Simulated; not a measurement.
# Neighbours in K₂C₂H₂O₅, shell by shell

K₂C₂H₂O₅ (space group C2/c, No. 15), with a = 8.680 Å, b = 6.275 Å, c = 10.322 Å and β = 108.9°. This is the relaxed structure, by PBEsol with D3(BJ) dispersion.

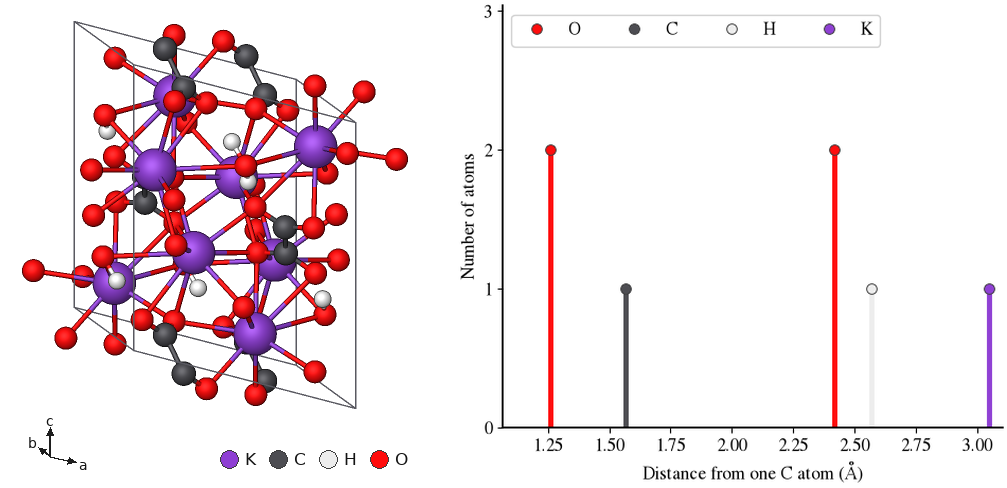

Counting outward from one C, the atoms come in shells: 2 O at 1.26 Å, 1 C at 1.57 Å, 2 O at 2.42 Å and 1 H at 2.57 Å. A pair distribution function has its peaks at these distances, each broadened by the atoms' motion. The nearest other C atoms lie 1.57 Å away, 1.24 times as far as the first shell.

| distance (Å) | element | atoms |
| --- | --- | --- |
| 1.260 | O | 2 |
| 1.568 | C | 1 |
| 2.417 | O | 2 |
| 2.568 | H | 1 |
| 3.050 | K | 1 |

Whether K₂C₂H₂O₅ takes this structure at room conditions isn't tested here.

Run time: 64 s on 4 threads of Arm Neoverse V1, shared host (cell relaxation, PBEsol-D3(BJ), K2H2C2O5, 22 atoms, k-mesh 4×4×2, cutoff 420 eV).
